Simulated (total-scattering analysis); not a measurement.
# Heating Cu₃Au-type Ni₃Pt: energy and volume

500 atoms of Cu₃Au-type Ni₃Pt were heated step by step at zero pressure. The method: classical molecular dynamics, EAM universal-3 functions (Foiles, Baskes and Daw, Phys. Rev. B 33, 7983 (1986)). Each point is an average over 5.2 ps; the energy holds the mean potential energy and 3/2 kT of motion.

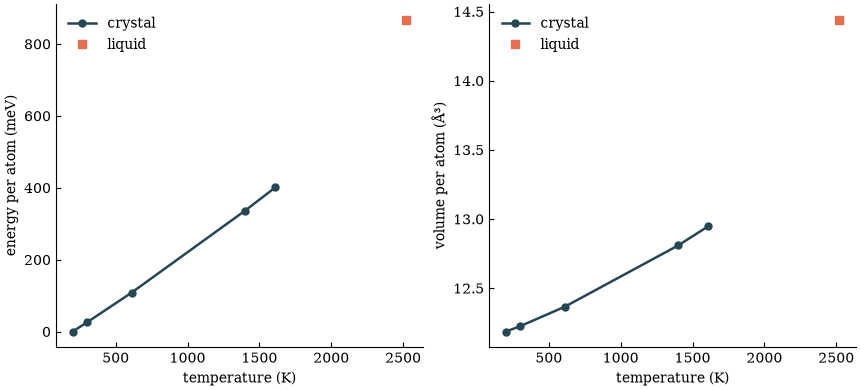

In the crystal the energy rises in a nearly straight line. Up to 610 K its slope is 3.07 k per atom (k is Boltzmann's constant). Classical mechanics gives 3 k for atoms on harmonic springs, half in motion and half in the springs: the rule of Dulong and Petit. Quantum effects, which this run leaves out, would lower it at low temperature. The volume per atom grows with it. A straight line up to 610 K means a linear expansion coefficient of 12 × 10⁻⁶ per K (a third of the relative slope of the volume). That is this potential's value, not a measured one. The crystal still holds at 1610 K, and the run at 2520 K is liquid. A periodic crystal has no surface where melting could begin and overheats, so these runs only say that the potential's melting point lies below 2520 K. Against the crystal's line, carried on to 2520 K, the liquid lies about 187 meV per atom higher and takes 7 % more room.

Values given without a source come from calculations.

Run time: 24 s on 1 thread of AMD EPYC 7R43 (Zen 3), shared host (LAMMPS, dynamics of 29018 steps in all, Ni3Pt, 500 atoms).
